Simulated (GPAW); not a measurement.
# How SnTe absorbs and reflects light, part 2 of 2

Aim: the dielectric function of SnTe, and the optical constants that follow from it. The cell comes from an older database entry, whose edges can differ from later determinations, mostly by under a per cent.

GPAW 26.7.0; DFT, PBE, plane-wave PAW (GPAW data sets), scalar-relativistic, RPA, optical limit.

So far. Step 2 (Ground state): The gap, 0.11 eV, is so small that the occupations stay smeared, and the carriers that the smearing makes get a Drude term.

The database entry behind the starting cell differs from later determinations by our own check (about 0.3 % short), so it need not match the best structure at ambient conditions.

### 4. Dielectric function, RPA (continued)

The Im ε, E ∥ x or z has structure finer than the step of the table below, so its rows give means over 1 eV, whole bins alone (the curve runs from 0.305 to 14.0 eV). Peaks (eV: height): 0.9: 65.0, 1.7: 77.8.

Sum at mesh points, not converged in k. The Im ε, E ∥ x or z by photon energy; means over each step:

```tsv
photon energy (eV)	Im ε, E ∥ x or z
1	47.7
2	44.1
3	12.1
4	3.91
5	2.80
6	3.89
7	3.57
8	2.06
9	1.48
10	1.06
11	0.800
12	0.604
13	0.510
```

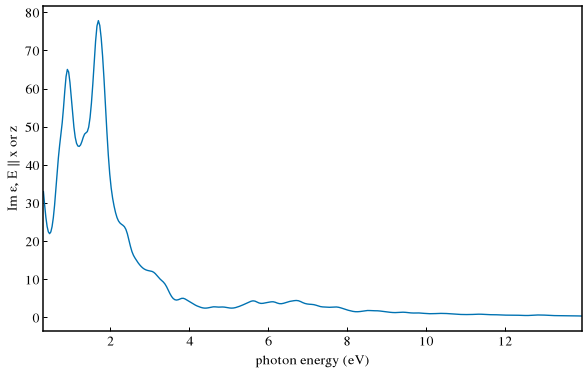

Im ε, E ∥ x or z, plotted against photon energy.

Values under 1 per cm are given as 1; sum at mesh points, not converged in k. The absorption coefficient, E ∥ x or z by photon energy:

```tsv
photon energy (eV)	absorption coefficient, E ∥ x or z (1/cm)
1.01	4.5e5
1.99	1.2e6
3.02	1.1e6
3.98	1.1e6
4.98	8.7e5
6.02	1.0e6
6.99	1.3e6
8.03	1.3e6
9.02	1.2e6
10.03	1.1e6
11.03	1.0e6
12.02	9.7e5
13.00	9.3e5
```

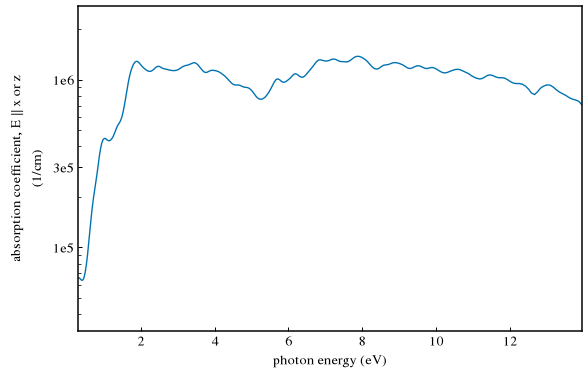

Absorption coefficient, E ∥ x or z, plotted against photon energy.

Sum at mesh points, not converged in k. Table of reflectivity at normal incidence, E ∥ x or z by photon energy; read off at these points:

```tsv
photon energy (eV)	reflectivity at normal incidence, E ∥ x or z (%)
0.50	61.3
0.91	67.1
1.00	65.9
1.50	64.5
2.00	77.2
2.50	74.3
3.00	69.2
3.50	77.2
4.00	72.6
4.50	64.0
5.00	50.4
5.50	32.8
6.00	36.4
6.50	36.0
7.00	46.4
7.50	47.6
8.00	55.9
8.09	56.8
8.50	44.2
9.00	50.3
9.09	50.6
9.50	47.1
10.00	48.2
10.50	43.7
11.00	44.7
11.50	41.8
12.00	42.4
12.50	39.5
13.00	34.2
13.50	36.1
```

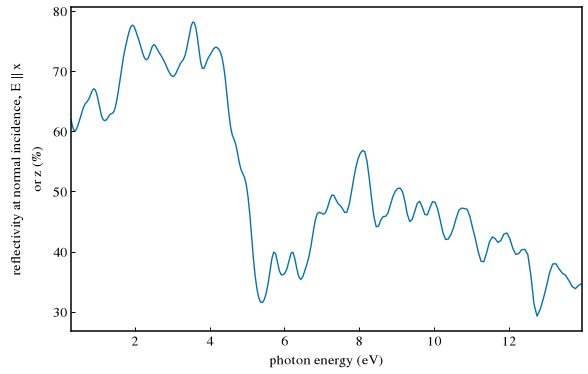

Reflectivity at normal incidence, E ∥ x or z against photon energy.

The Im ε, E ∥ x or z has structure finer than the step of the table below, so its rows give means over 0.5 eV, whole bins alone (the curve runs from 0.305 to 14.0 eV). Peaks (eV: height): without local fields 0.91: 69.6, 1.66: 83.0; with local fields 0.91: 65.0, 1.70: 77.8.

Sum at mesh points, not converged in k. The Im ε, E ∥ x or z by photon energy; means over each step:

```tsv
photon energy (eV)	without local fields	with local fields
1.0	57.6	53.8
1.5	64.3	58.9
2.0	41.9	42.2
2.5	19.7	19.3
3.0	12.3	12.1
3.5	6.73	6.82
4.0	4.10	4.06
4.5	2.80	2.60
5.0	3.08	2.58
5.5	4.97	3.74
6.0	5.20	3.86
6.5	5.35	4.00
7.0	4.12	3.61
7.5	3.07	2.72
8.0	2.12	1.99
8.5	2.05	1.67
9.0	1.48	1.44
9.5	1.30	1.24
10.0	1.03	1.02
10.5	0.921	0.960
11.0	0.748	0.750
11.5	0.692	0.744
12.0	0.564	0.597
12.5	0.520	0.517
13.0	0.517	0.553
13.5	0.393	0.409
```

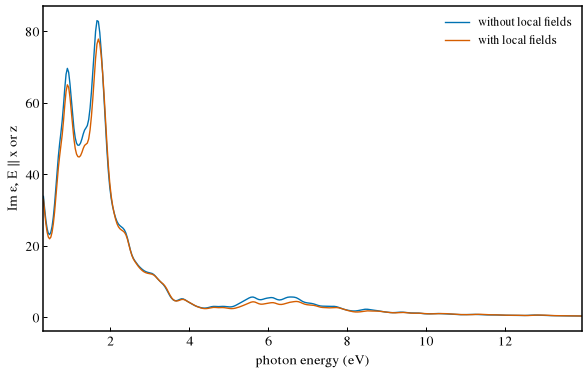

Im ε, E ∥ x or z, plotted against photon energy.

Sum at mesh points, not converged in k. Table of loss function −Im 1/ε at q → 0, E ∥ x or z by energy loss; read off at these points:

```tsv
energy loss (eV)	loss function −Im 1/ε at q → 0, E ∥ x or z
1.0	0.0142
2.0	0.0175
3.0	0.0433
4.0	0.0596
5.0	0.212
6.0	0.230
7.0	0.195
8.0	0.200
9.0	0.310
10.0	0.447
11.0	0.692
12.0	0.964
12.7	1.55
13.0	1.31
```

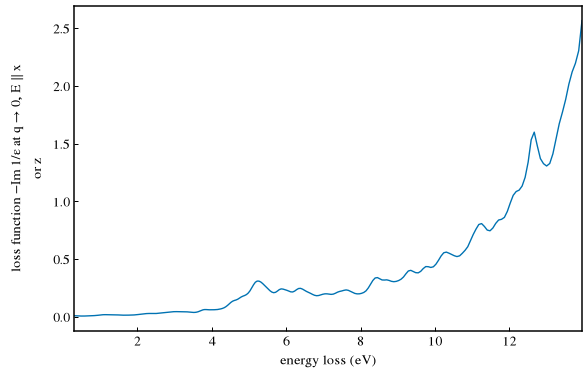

Loss function −Im 1/ε at q → 0, E ∥ x or z against energy loss.

Optical constants at common wavelengths, from n + ik = √ε:

```tsv
wavelength (nm)	n	k	R (%)	1/α
1550	8.30	3.211	65.7	38 nm
532	2.49	4.828	72.0	8.8 nm
450	1.67	4.090	72.0	8.8 nm
405	1.60	3.750	69.2	8.6 nm
308	0.72	2.767	72.8	8.9 nm
248	0.73	1.700	50.4	12 nm
193	1.18	1.603	35.5	9.6 nm
```

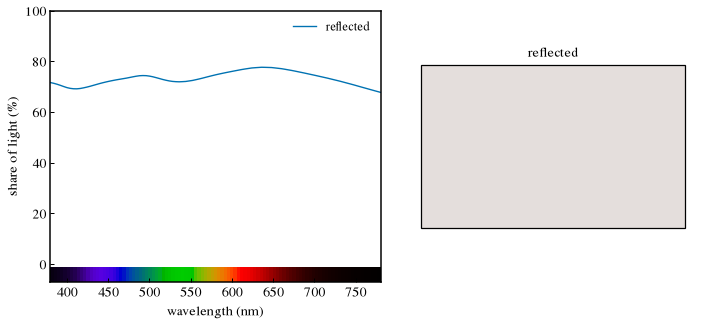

Light reflected across the visible range, with the colour that it makes of daylight (sRGB).

A polished face would reflect 74 % of daylight and look light grey (CIE x = 0.318, y = 0.331 under D65).

### 5. What came out

In words: At this level (PBE, RPA) SnTe is a semimetal or has a tiny gap, with few carriers whose number hangs on mesh and smearing,. The mesh is too coarse to trust the carriers' weight, the reflectivity or the colour to better than tens of per cent. A polished face would reflect 74 % of daylight and look light grey (CIE x = 0.318, y = 0.331 under D65). The carriers' damping of 0.05 eV is typed, not computed; it shapes the response at the lowest energies. Spin-orbit coupling is left out although heavy atoms are present. The gap is so small that the smearing puts carriers across it; at a true gap they would be absent, and excitons are missing too. GPAW's carrier term has the form −ωp²/(ω + i·rate)², which damps like twice the rate and fails at low energy, so the curves leave the lowest energies out. The sum runs over mesh points 0.17 Å⁻¹ apart with no interpolation, so peaks are partly noise of the mesh, and the Drude plasma energy, a sum over the Fermi surface, isn't converged.

Run times and hardware (GPAW, PBE, SnTe, 2 atoms, cutoff 500 eV), all on 1 thread of Arm Neoverse V2, shared host:

| run | k-mesh | local-field cutoff | wall time |
| --- | --- | --- | --- |
| SCF | 6×6×6 | – | 5.5 s |
| states at fixed density | 10×10×10 | – | 73 s |
| dielectric function | 10×10×10 | 50 eV | 13 s |

Each time is that of one step. Some steps read the files of earlier runs, which need not all be listed here.

[Machine, clock and banner lines and Python warnings are left out of the logs.]

[Logs are printed without paths, hosts, clocks, repeated set-up lines and the standing remarks that a program may print on its own settings, such as how far it seeks lower states.]

[Hosts, paths, dates, database ids (printed as entryN), source tags and the programs' standing remarks are cut or masked in the printed files.]
